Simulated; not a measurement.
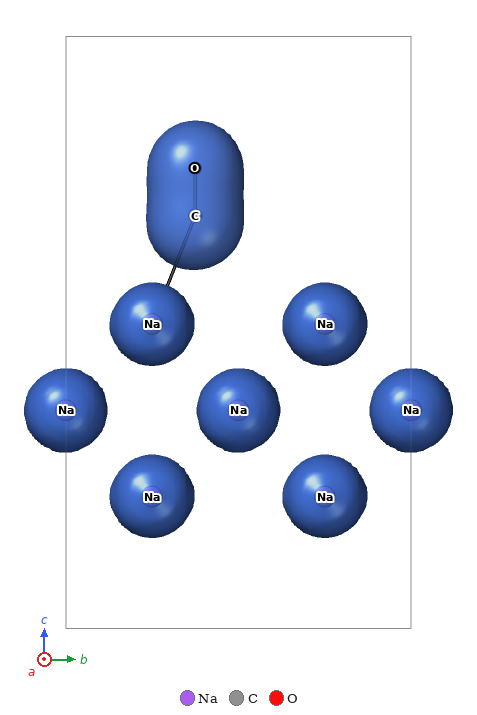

Figure 1: Na12CO (slab). Isosurface of the valence electron density at 0.1 e/Å³ (blue), seen along the a axis. Sticks mark near contacts.

Not relaxed (largest force 0.7 eV/Å).

The calculation used DFT PBE, scalar-relativistic, plane waves, PAW.

The density is the valence pseudo-density of a PAW calculation; it isn't the true density close to the nuclei.

### How is the density connected at this value?

At this value the density breaks into separate islands; it holds about 90 % of the electrons treated as valence (semicore included). It bridges the shortest C–O (1.15 Å) contacts, where the density stays above the isovalue. It is pinched off along the shortest Na–C (3.02 Å) contacts. On the grid the lowest density along these lines, outside the cores, is 3.7 e/Å³ (C–O, 1.15 Å) and 0.04 e/Å³ (Na–C, 3.02 Å).

Timing: the PBE single point behind this (14 atoms in its input) took 18 s (wall time) on 4 threads of Arm Neoverse V1, with a peak memory of 2.3 GiB. The host was shared, so the time is rough. The program was a development build.
